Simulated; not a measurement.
# TiSi: an axial (c/a) deformation path

This session takes TiSi and sets out to look for other minima along an axial (c/a) path.

Method: DFT r2SCAN, scalar-relativistic, plane waves, PAW.

## 1. The structure to begin with

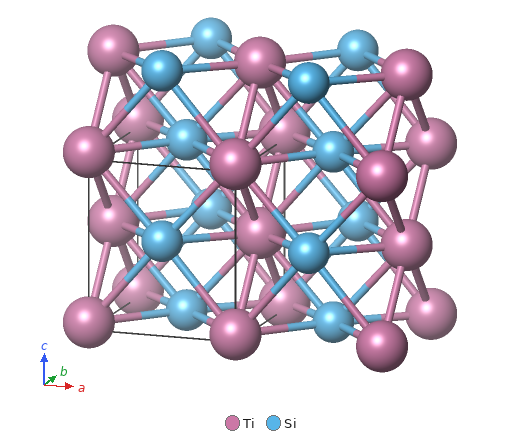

Start, viewed slightly off an axis; titanium pink, silicon blue. 2×1×2 cells are drawn. Atoms on the faces are drawn again on the opposite ones. The cell drawn here is the conventional one.

As a file:

```
CELL_PARAMETERS angstrom
3.79895 0.00000 0.00000
0.00000 1.80670 2.13948
0.00000 -1.80670 2.13948
ATOMIC_POSITIONS crystal
Ti 0.00000 0.04484 0.04484
Si 0.50000 0.55666 0.55666
```

It goes back to an entry of the Materials Project, which need not be the stable form.

The cell is taken as given, not relaxed at this level.

## 2. Zero of the scan

Contents of input.yaml:

```yaml
crystal:
  lattice:
    - [3.798949, 0.0, 0.0]
    - [0.0, 1.806697, 2.139481]
    - [0.0, -1.806697, 2.139481]
  atoms:
    - { symbol: Ti, position: [0.0, 0.044836, 0.044836] }
    - { symbol: Si, position: [0.5, 0.556664, 0.556664] }
basis:
  ecutwfc: 500
kpoints:
  mp_grid: { grid: [14, 20, 20] }
hamiltonian:
  xc: r2scan
scf:
  occupations: { method: gaussian, width: 0.15 }
output:
  forces: true
  stress: true
  eigenvalues: true
  write_density: true
  write_potential: true
  elf: true
  volumetric_format: npy
```

Run with:

```
> dft run input.yaml --threads 1 --pin off --max-ram 2560MiB --backend cpu --events-out ev --progress --plain --runs-dir out
```

Log, cut to the lines that bear on the results:

```text
Warning: RAYON_NUM_THREADS=1 ignored (pool sized by the plan → 1); use --threads N
[...]
Pseudopotentials: kind: paw
Pseudopotential: Ti, paw, valence charge 12, recommended cutoff 500 eV (meta_gga), Ti.paw
Pseudopotential: Si, paw, valence charge 4, recommended cutoff 500 eV (meta_gga), Si.paw
Functional definition: r2SCAN
[...]
Crystal: 2 atoms, lattice volume = 29.369 Å³
Basis set: ecut = 500 eV, 741 PW (Γ), exchange–correlation on 120×96×96 points (64 copies of the dense FFT grid, shifted against one another)
Bands: 12, of which v1, the nominal top of the filled ones, is band 8 counted from 1 (7 counted from 0)
Symmetry: 4 space group operations
Space group: Amm2 (ITA 38), of the structure as read, at distance tolerance 3.1e-5 Å
k-points: 888 of 5600 (time reversal used)
[...]
SCF iter   1: F=—  HF=-3144.468555 eV  |F-HF|=—  |Δ(HF+E_count)|=         —  Δρ=1.37e-2  dr2=5.39e-2  dr2_τ=2.13e-2  ethr=1.77e-3  ⟨swp⟩=5.0  Hψ=59474  notcnv=0
[...]
SCF iter   7: F=-3144.506997 eV  HF=-3144.506997 eV  |F-HF|=1.23e-9  |Δ(HF+E_count)|=   7.80e-9  Δρ=3.59e-6  dr2=1.56e-9  dr2_τ=7.00e-11  ethr=2.39e-10  ⟨swp⟩=5.0  Hψ=52672  notcnv=0
[...]
SCF converged after 7 iterations
Free energy (F): -3144.506997 eV
[...]
E sigma→0 (E₀):  -3144.500753 eV
Entropy (-TS):   -0.012486 eV (-6.243 meV/atom)
Fermi energy:    13.332817 eV
[...]
--- Forces (eV/Å), atoms counted from 1 ---
  atom   1  Ti    -0.00000000     0.00000000     0.04345575
  atom   2  Si     0.00000000    -0.00000000    -0.04342783
[...]
--- Stress (GPa, compression-positive) ---
       -1.449593      -0.000000      -0.000000
       -0.000000      -1.118603       0.000000
       -0.000000       0.000000      -3.208344
  P = ⅓ Tr σ = -1.9255 GPa (-19.255 kbar)
--- Band table (eV; the first three rows and the last of 888) ---
  k-point 0: bands = ["-45.7451", "-21.1090", "-20.6800", "-20.5745", "0.9335", "10.8297", "11.4966", "12.1118", "15.0990", "15.9492", "16.4744", "18.7656"]
[...]
```

Run time: 2.2 min. Hardware: 1 thread of Arm Neoverse V1, shared host; peak memory 0.81 GiB.

Axes a, b and c in the maps are those of this run's conventional cell (a, b, c = 3.799, 3.613, 4.279 Å).

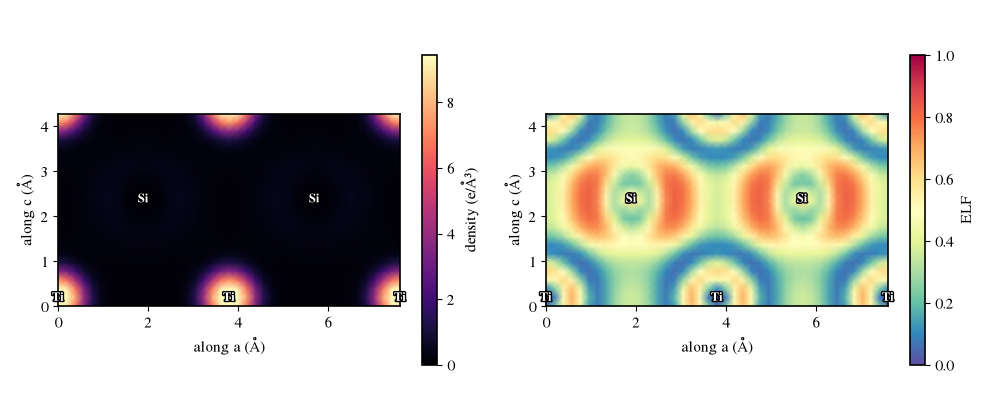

Density (left) and ELF (right) in a lattice plane of the grid's cell (edges 3.80 and 4.28 Å, at 0.000 of the third edge), which holds Ti and Si. Only atoms in the plane are labelled. Both are smooth fields of the valence electrons: close to the nuclei they are not physical.

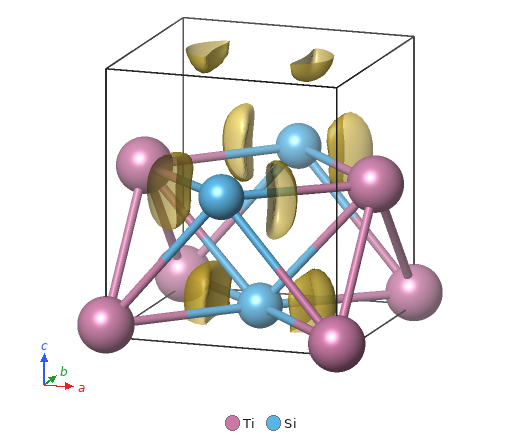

Surface of ELF = 0.76, drawn in one cell.

Maxima of ELF outside the ion cores: 0.82 beside Si, off the lines to its neighbours, 1.0 Å from Si.

Reference values: F = -3144.5070 eV; pressure -1.93 GPa; largest force 0.043 eV/Å; gap on the mesh none (metal).

## 3. Next: an axial (c/a) deformation path

At fixed volume and fractional coordinates, lengths along (0.000, 0.000, 1.000) are scaled against those across it; ρ is that ratio over its starting value.

## 4. Point ρ = 0.850

Contents of input.yaml:

```yaml
crystal:
  lattice:
    - [4.0104258233, 0.0, 0.0]
    - [0.0, 1.9072707487, 1.9197929146]
    - [0.0, -1.9072707487, 1.9197929146]
  atoms:
    - { symbol: Ti, position: [0.0, 0.044836, 0.044836] }
    - { symbol: Si, position: [0.5, 0.556664, 0.556664] }
basis:
  ecutwfc: 500
kpoints:
  mp_grid: { grid: [14, 20, 20] }
hamiltonian:
  xc: r2scan
scf:
  occupations: { method: gaussian, width: 0.15 }
output:
  forces: true
  stress: true
  eigenvalues: true
```

Run with:

```
> dft run input.yaml --threads 1 --pin off --max-ram 2560MiB --backend cpu --events-out ev --progress --plain --runs-dir out
```

Log, cut to the lines that bear on the results:

```text
Warning: RAYON_NUM_THREADS=1 ignored (pool sized by the plan → 1); use --threads N
[...]
[... 4 set-up lines as earlier in the session ...]
[...]
Crystal: 2 atoms, lattice volume = 29.369 Å³
Basis set: ecut = 500 eV, 743 PW (Γ), exchange–correlation on 120×80×80 points (64 copies of the dense FFT grid, shifted against one another)
Bands: 12, of which v1, the nominal top of the filled ones, is band 8 counted from 1 (7 counted from 0)
[... 2 set-up lines as earlier in the session ...]
k-points: 888 of 5600 (time reversal used)
[...]
SCF iter   1: F=—  HF=-3144.407713 eV  |F-HF|=—  |Δ(HF+E_count)|=         —  Δρ=1.39e-2  dr2=5.45e-2  dr2_τ=2.32e-2  ethr=1.77e-3  ⟨swp⟩=5.0  Hψ=59584  notcnv=0
[...]
SCF iter   7: F=-3144.451715 eV  HF=-3144.451715 eV  |F-HF|=6.55e-10  |Δ(HF+E_count)|=   1.79e-7  Δρ=3.42e-6  dr2=1.52e-9  dr2_τ=1.48e-10  ethr=6.25e-10  ⟨swp⟩=5.0  Hψ=45843  notcnv=0
[...]
SCF converged after 7 iterations
Free energy (F): -3144.451715 eV
[...]
E sigma→0 (E₀):  -3144.445788 eV
Entropy (-TS):   -0.011856 eV (-5.928 meV/atom)
Fermi energy:    13.587897 eV
[...]
--- Forces (eV/Å), atoms counted from 1 ---
  atom   1  Ti    -0.00000000     0.00000000     0.11560587
  atom   2  Si    -0.00000000     0.00000000    -0.11558935
[...]
--- Stress (GPa, compression-positive) ---
      -10.113044       0.000000      -0.000000
        0.000000      -1.423400       0.000000
       -0.000000       0.000000      -0.972930
  P = ⅓ Tr σ = -4.1698 GPa (-41.698 kbar)
--- Band table (eV; the first three rows and the last of 888) ---
  k-point 0: bands = ["-45.6296", "-20.9967", "-20.4184", "-20.4122", "0.7701", "10.6217", "10.6474", "11.9238", "15.8214", "15.8515", "17.3301", "19.2103"]
[...]
```

It took 72 s on 1 thread of Arm Neoverse V1, shared host; peak memory 0.79 GiB.

## 5. ρ = 1.200

Edit input.yaml of step 4 so:

```diff
@@ -2,5 +2,5 @@
   lattice:
-    - [4.0104258233, 0.0, 0.0]
-    - [0.0, 1.9072707487, 1.9197929146]
-    - [0.0, -1.9072707487, 1.9197929146]
+    - [3.5749478809, 0.0, 0.0]
+    - [0.0, 1.7001669703, 2.4159944449]
+    - [0.0, -1.7001669703, 2.4159944449]
   atoms:
```

Run with:

```
> dft run input.yaml --threads 1 --pin off --max-ram 2560MiB --backend cpu --events-out ev --progress --plain --runs-dir out
```

Log, cut to the lines that bear on the results:

```text
Warning: RAYON_NUM_THREADS=1 ignored (pool sized by the plan → 1); use --threads N
[...]
[... 4 set-up lines as earlier in the session ...]
[...]
Crystal: 2 atoms, lattice volume = 29.369 Å³
Basis set: ecut = 500 eV, 759 PW (Γ), exchange–correlation on 108×96×96 points (64 copies of the dense FFT grid, shifted against one another)
Bands: 12, of which v1, the nominal top of the filled ones, is band 8 counted from 1 (7 counted from 0)
[... 2 set-up lines as earlier in the session ...]
k-points: 888 of 5600 (time reversal used)
[...]
SCF iter   1: F=—  HF=-3144.221162 eV  |F-HF|=—  |Δ(HF+E_count)|=         —  Δρ=1.46e-2  dr2=6.88e-2  dr2_τ=2.26e-2  ethr=1.77e-3  ⟨swp⟩=5.0  Hψ=60353  notcnv=0
[...]
SCF iter   6: F=-3144.259538 eV  HF=-3144.259538 eV  |F-HF|=1.77e-9  |Δ(HF+E_count)|=   9.33e-8  Δρ=1.98e-5  dr2=7.64e-8  dr2_τ=5.06e-9  ethr=6.25e-10  ⟨swp⟩=3.2  Hψ=41723  notcnv=0
[...]
SCF converged after 6 iterations
Free energy (F): -3144.259538 eV
[...]
E sigma→0 (E₀):  -3144.252920 eV
Entropy (-TS):   -0.013235 eV (-6.617 meV/atom)
Fermi energy:    12.969415 eV
[...]
--- Forces (eV/Å), atoms counted from 1 ---
  atom   1  Ti     0.00000000     0.00000000     0.02149727
  atom   2  Si     0.00000000    -0.00000000    -0.02145018
[...]
--- Stress (GPa, compression-positive) ---
       12.618109       0.000000       0.000000
        0.000000      16.398197       0.000000
        0.000000       0.000000      -7.518850
  P = ⅓ Tr σ = 7.1658 GPa (71.658 kbar)
--- Band table (eV; the first three rows and the last of 888) ---
  k-point 0: bands = ["-45.8641", "-21.1569", "-20.9062", "-20.8887", "1.1274", "10.9594", "12.6780", "12.6941", "14.3937", "14.8242", "15.9032", "18.0891"]
[...]
```

It took 83 s on 1 thread of Arm Neoverse V1, shared host; peak memory 0.81 GiB.

## 6. At ρ = 0.920

Edit input.yaml of step 5 so:

```diff
@@ -2,5 +2,5 @@
   lattice:
-    - [3.5749478809, 0.0, 0.0]
-    - [0.0, 1.7001669703, 2.4159944449]
-    - [0.0, -1.7001669703, 2.4159944449]
+    - [3.9060175252, 0.0, 0.0]
+    - [0.0, 1.8576164473, 2.0237971761]
+    - [0.0, -1.8576164473, 2.0237971761]
   atoms:
```

Run with:

```
> dft run input.yaml --threads 1 --pin off --max-ram 2560MiB --backend cpu --events-out ev --progress --plain --runs-dir out
```

Log, cut to the lines that bear on the results:

```text
Warning: RAYON_NUM_THREADS=1 ignored (pool sized by the plan → 1); use --threads N
[...]
[... 4 set-up lines as earlier in the session ...]
[...]
Crystal: 2 atoms, lattice volume = 29.369 Å³
Basis set: ecut = 500 eV, 723 PW (Γ), exchange–correlation on 120×96×96 points (64 copies of the dense FFT grid, shifted against one another)
Bands: 12, of which v1, the nominal top of the filled ones, is band 8 counted from 1 (7 counted from 0)
[... 2 set-up lines as earlier in the session ...]
k-points: 888 of 5600 (time reversal used)
[...]
SCF iter   1: F=—  HF=-3144.454234 eV  |F-HF|=—  |Δ(HF+E_count)|=         —  Δρ=1.36e-2  dr2=5.13e-2  dr2_τ=2.23e-2  ethr=1.77e-3  ⟨swp⟩=5.0  Hψ=59433  notcnv=0
[...]
SCF iter   7: F=-3144.495670 eV  HF=-3144.495670 eV  |F-HF|=7.64e-10  |Δ(HF+E_count)|=   1.23e-8  Δρ=3.03e-6  dr2=1.38e-9  dr2_τ=6.19e-11  ethr=2.46e-10  ⟨swp⟩=2.0  Hψ=34735  notcnv=0
[...]
SCF converged after 7 iterations
Free energy (F): -3144.495670 eV
[...]
E sigma→0 (E₀):  -3144.489953 eV
Entropy (-TS):   -0.011434 eV (-5.717 meV/atom)
Fermi energy:    13.507215 eV
[...]
--- Forces (eV/Å), atoms counted from 1 ---
  atom   1  Ti     0.00000000     0.00000000     0.07413668
  atom   2  Si     0.00000000     0.00000000    -0.07409990
[...]
--- Stress (GPa, compression-positive) ---
       -6.277095       0.000000       0.000000
        0.000000      -3.454814       0.000000
        0.000000       0.000000      -1.260264
  P = ⅓ Tr σ = -3.6641 GPa (-36.641 kbar)
--- Band table (eV; the first three rows and the last of 888) ---
  k-point 0: bands = ["-45.6767", "-21.0460", "-20.5417", "-20.4719", "0.8484", "10.7463", "11.0276", "11.9709", "15.4730", "15.9038", "17.0214", "19.2842"]
[...]
```

Wall time 78 s (1 thread of Arm Neoverse V1, shared host); peak memory 0.82 GiB.

## 7. Point ρ = 1.100

Edit input.yaml of step 6 so:

```diff
@@ -2,5 +2,5 @@
   lattice:
-    - [3.9060175252, 0.0, 0.0]
-    - [0.0, 1.8576164473, 2.0237971761]
-    - [0.0, -1.8576164473, 2.0237971761]
+    - [3.6801532289, 0.0, 0.0]
+    - [0.0, 1.7502003312, 2.2798357391]
+    - [0.0, -1.7502003312, 2.2798357391]
   atoms:
```

Run with:

```
> dft run input.yaml --threads 1 --pin off --max-ram 2560MiB --backend cpu --events-out ev --progress --plain --runs-dir out
```

Log, cut to the lines that bear on the results:

```text
Warning: RAYON_NUM_THREADS=1 ignored (pool sized by the plan → 1); use --threads N
[...]
[... 4 set-up lines as earlier in the session ...]
[...]
Crystal: 2 atoms, lattice volume = 29.369 Å³
Basis set: ecut = 500 eV, 759 PW (Γ), exchange–correlation on 108×96×96 points (64 copies of the dense FFT grid, shifted against one another)
Bands: 12, of which v1, the nominal top of the filled ones, is band 8 counted from 1 (7 counted from 0)
[... 2 set-up lines as earlier in the session ...]
k-points: 888 of 5600 (time reversal used)
[...]
SCF iter   1: F=—  HF=-3144.396970 eV  |F-HF|=—  |Δ(HF+E_count)|=         —  Δρ=1.42e-2  dr2=6.28e-2  dr2_τ=2.10e-2  ethr=1.77e-3  ⟨swp⟩=5.0  Hψ=59818  notcnv=0
[...]
SCF iter   7: F=-3144.433783 eV  HF=-3144.433783 eV  |F-HF|=8.30e-10  |Δ(HF+E_count)|=   7.52e-9  Δρ=2.10e-6  dr2=1.54e-9  dr2_τ=1.86e-11  ethr=6.25e-10  ⟨swp⟩=4.0  Hψ=31246  notcnv=0
[...]
SCF converged after 7 iterations
Free energy (F): -3144.433783 eV
[...]
E sigma→0 (E₀):  -3144.427581 eV
Entropy (-TS):   -0.012404 eV (-6.202 meV/atom)
Fermi energy:    13.086305 eV
[...]
--- Forces (eV/Å), atoms counted from 1 ---
  atom   1  Ti     0.00000000     0.00000000     0.02888463
  atom   2  Si     0.00000000     0.00000000    -0.02887234
[...]
--- Stress (GPa, compression-positive) ---
        4.621701       0.000000       0.000000
        0.000000       6.749932       0.000000
        0.000000       0.000000      -5.426701
  P = ⅓ Tr σ = 1.9816 GPa (19.816 kbar)
--- Band table (eV; the first three rows and the last of 888) ---
  k-point 0: bands = ["-45.8244", "-21.1592", "-20.8252", "-20.7348", "1.0346", "10.9044", "12.0925", "12.3639", "14.6983", "15.6538", "15.9588", "18.3353"]
[...]
```

It took 84 s on 1 thread of Arm Neoverse V1, shared host; peak memory 0.81 GiB.

## 8. At ρ = 0.960

Edit input.yaml of step 7 so:

```diff
@@ -2,5 +2,5 @@
   lattice:
-    - [3.6801532289, 0.0, 0.0]
-    - [0.0, 1.7502003312, 2.2798357391]
-    - [0.0, -1.7502003312, 2.2798357391]
+    - [3.8509958648, 0.0, 0.0]
+    - [0.0, 1.8314493498, 2.0820408972]
+    - [0.0, -1.8314493498, 2.0820408972]
   atoms:
```

Run with:

```
> dft run input.yaml --threads 1 --pin off --max-ram 2560MiB --backend cpu --events-out ev --progress --plain --runs-dir out
```

Log, cut to the lines that bear on the results:

```text
[...]
SCF converged after 7 iterations
Free energy (F): -3144.508567 eV
[...]
E sigma→0 (E₀):  -3144.502716 eV
Entropy (-TS):   -0.011702 eV (-5.851 meV/atom)
Fermi energy:    13.423151 eV
[...]
--- Forces (eV/Å), atoms counted from 1 ---
  atom   1  Ti     0.00000000     0.00000000     0.05536307
  atom   2  Si     0.00000000    -0.00000000    -0.05532809
[...]
--- Stress (GPa, compression-positive) ---
       -3.828168       0.000000       0.000000
        0.000000      -2.858232       0.000000
        0.000000       0.000000      -2.171682
  P = ⅓ Tr σ = -2.9527 GPa (-29.527 kbar)
--- Band table (eV; the first three rows and the last of 888) ---
  k-point 0: bands = ["-45.7105", "-21.0780", "-20.6128", "-20.5205", "0.8920", "10.7909", "11.2615", "12.0318", "15.2814", "15.9295", "16.7657", "19.0037"]
[...]
```

It took 95 s on 1 thread of Arm Neoverse V1, shared host; peak memory 0.82 GiB.

## 9. At ρ = 1.050

Edit input.yaml of step 8 so:

```diff
@@ -2,5 +2,5 @@
   lattice:
-    - [3.8509958648, 0.0, 0.0]
-    - [0.0, 1.8314493498, 2.0820408972]
-    - [0.0, -1.8314493498, 2.0820408972]
+    - [3.7376649124, 0.0, 0.0]
+    - [0.0, 1.7775516292, 2.2102155669]
+    - [0.0, -1.7775516292, 2.2102155669]
   atoms:
```

Run with:

```
> dft run input.yaml --threads 1 --pin off --max-ram 2560MiB --backend cpu --events-out ev --progress --plain --runs-dir out
```

Log, cut to the lines that bear on the results:

```text
[...]
SCF converged after 6 iterations
Free energy (F): -3144.482698 eV
[...]
E sigma→0 (E₀):  -3144.476228 eV
Entropy (-TS):   -0.012939 eV (-6.470 meV/atom)
Fermi energy:    13.198673 eV
[...]
--- Forces (eV/Å), atoms counted from 1 ---
  atom   1  Ti     0.00000000     0.00000000     0.03303482
  atom   2  Si     0.00000000     0.00000000    -0.03302527
[...]
--- Stress (GPa, compression-positive) ---
        1.577734       0.000000       0.000000
        0.000000       2.328452       0.000000
        0.000000       0.000000      -4.389272
  P = ⅓ Tr σ = -0.1610 GPa (-1.610 kbar)
--- Band table (eV; the first three rows and the last of 888) ---
  k-point 0: bands = ["-45.7910", "-21.1424", "-20.7617", "-20.6562", "0.9855", "10.8690", "11.7937", "12.2273", "14.8861", "15.9589", "16.0703", "18.5249"]
[...]
```

Run time: 81 s. Hardware: 1 thread of Arm Neoverse V1, shared host; peak memory 0.82 GiB.

## 10. Point ρ = 0.800

Edit input.yaml of step 9 so:

```diff
@@ -2,5 +2,5 @@
   lattice:
-    - [3.7376649124, 0.0, 0.0]
-    - [0.0, 1.7775516292, 2.2102155669]
-    - [0.0, -1.7775516292, 2.2102155669]
+    - [4.0922937556, 0.0, 0.0]
+    - [0.0, 1.9462053456, 1.843748834]
+    - [0.0, -1.9462053456, 1.843748834]
   atoms:
```

Run with:

```
> dft run input.yaml --threads 1 --pin off --max-ram 2560MiB --backend cpu --events-out ev --progress --plain --runs-dir out
```

Log, cut to the lines that bear on the results:

```text
[...]
SCF converged after 7 iterations
Free energy (F): -3144.416510 eV
[...]
E sigma→0 (E₀):  -3144.411060 eV
Entropy (-TS):   -0.010900 eV (-5.450 meV/atom)
Fermi energy:    13.602500 eV
[...]
--- Forces (eV/Å), atoms counted from 1 ---
  atom   1  Ti     0.00000000     0.00000000     0.15347444
  atom   2  Si     0.00000000     0.00000000    -0.15344455
[...]
--- Stress (GPa, compression-positive) ---
      -12.922016       0.000000       0.000000
        0.000000       0.813457       0.000000
        0.000000       0.000000      -1.080131
  P = ⅓ Tr σ = -4.3962 GPa (-43.962 kbar)
--- Band table (eV; the first three rows and the last of 888) ---
  k-point 0: bands = ["-45.6060", "-20.9747", "-20.3833", "-20.3311", "0.7080", "10.3301", "10.5602", "11.9622", "15.8185", "16.0704", "17.4104", "18.8660"]
[...]
```

It took 69 s on 1 thread of Arm Neoverse V1, shared host; peak memory 0.79 GiB.

## 11. At ρ = 1.300

Edit input.yaml of step 10 so:

```diff
@@ -2,5 +2,5 @@
   lattice:
-    - [4.0922937556, 0.0, 0.0]
-    - [0.0, 1.9462053456, 1.843748834]
-    - [0.0, -1.9462053456, 1.843748834]
+    - [3.4808262533, 0.0, 0.0]
+    - [0.0, 1.6554047841, 2.5484180291]
+    - [0.0, -1.6554047841, 2.5484180291]
   atoms:
```

Run with:

```
> dft run input.yaml --threads 1 --pin off --max-ram 2560MiB --backend cpu --events-out ev --progress --plain --runs-dir out
```

Log, cut to the lines that bear on the results:

```text
[...]
SCF converged after 7 iterations
Free energy (F): -3143.983196 eV
[...]
E sigma→0 (E₀):  -3143.977069 eV
Entropy (-TS):   -0.012254 eV (-6.127 meV/atom)
Fermi energy:    12.925305 eV
[...]
--- Forces (eV/Å), atoms counted from 1 ---
  atom   1  Ti     0.00000000     0.00000000     0.00583575
  atom   2  Si     0.00000000     0.00000000    -0.00581986
[...]
--- Stress (GPa, compression-positive) ---
       22.624552       0.000000       0.000000
        0.000000      27.759341       0.000000
        0.000000       0.000000      -9.660261
  P = ⅓ Tr σ = 13.5745 GPa (135.745 kbar)
--- Band table (eV; the first three rows and the last of 888) ---
  k-point 0: bands = ["-45.8808", "-21.1450", "-21.0135", "-20.9449", "1.2061", "10.9629", "13.0086", "13.2897", "14.0618", "14.1647", "15.7893", "17.9788"]
[...]
```

Run time: 99 s. Hardware: 1 thread of Arm Neoverse V1, shared host; peak memory 0.81 GiB.

## 12. All points together

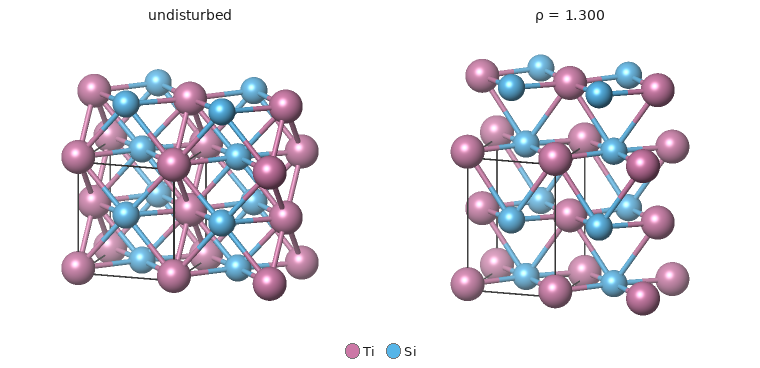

The undisturbed cell and the costliest point of the scan, at one scale, with neighbouring cells.

Collected from the runs (energy zero: the undisturbed cell):

```csv
ρ,ΔE (meV/atom),pressure (GPa),space group
0.800,45.2,-4.4,Amm2
0.850,27.6,-4.2,Amm2
0.920,5.7,-3.7,Amm2
0.960,-0.8,-3.0,Amm2
1.000,0.0,-1.9,Amm2
1.050,12.1,-0.2,Amm2
1.100,36.6,2.0,Amm2
1.200,123.7,7.2,Amm2
1.300,261.9,13.6,Amm2
```

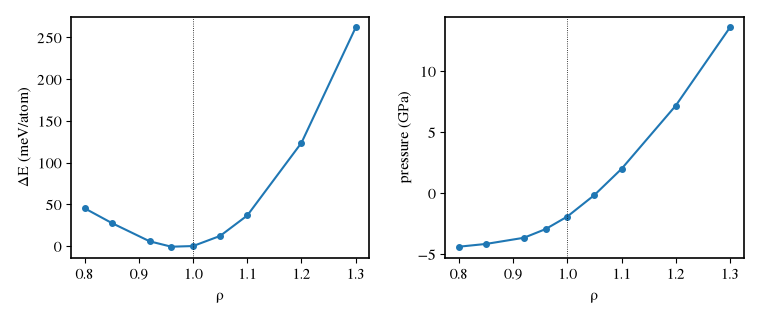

ΔE and pressure along the scan.

## 13. Results

| quantity | value |
| --- | --- |
| highest point | 261.9 meV/atom at ρ = 1.300 |

What this shows: The undisturbed cell is not the lowest point: the energy is 0.8 meV/atom lower at ρ = 0.960; the cell was taken as given and not relaxed at this level. No further minimum shows among the sampled points.
